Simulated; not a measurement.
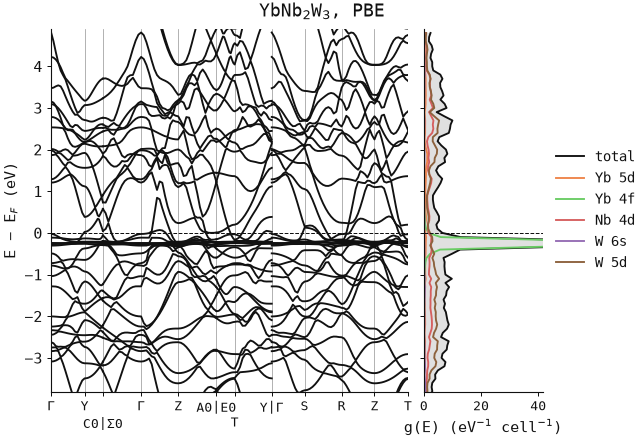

Band structure and density of states. Energies are counted from the Fermi level. The partial curves are projected on Löwdin-orthogonalised atomic shells.

Calculation on YbNb₂W₃, space group Cmmm (No. 65), 6 atoms in the cell.

Computed with an electronic-structure code: DFT PBE, scalar-relativistic, plane waves, PAW, no spin polarisation, 8×8×8 k mesh, 420 eV cutoff.

Does this material conduct, going by its bands?

Answer. A metal: bands cross the Fermi level along this path.

Where is the centre of the Yb 4f band?

Answer. Over the range shown, the centre of the Yb 4f weight lies 0.3 eV below the Fermi level, and the shell is essentially full.

What is the density of states at the Fermi level?

Answer. The density of states at the Fermi level isn't well fixed here: it changes fast, and within 0.3 eV it runs from 4.4 to 66 per eV and cell.

Are there flat bands near the Fermi level?

Answer. 5 bands within 1.5 eV of the Fermi level are narrower than 0.3 eV along the path; they lie between −0.5 and −0.1 eV and signal localised states.

The structure is an invented one, so it need not be a known or stable phase. Spin-orbit coupling is left out, which matters for W and Yb.

Cost: the PBE single point behind this (6 atoms in its input) took 2.3 min of wall time on one thread of AMD EPYC 9R14 (Zen 4), with a peak memory of 1.1 GiB. Command: `dft run input.yaml --threads 1 --pin off --max-ram 2560MiB --backend cpu --events-out ev --progress --plain --runs-dir out`. The host was shared, so the time is rough. The program was a development build.
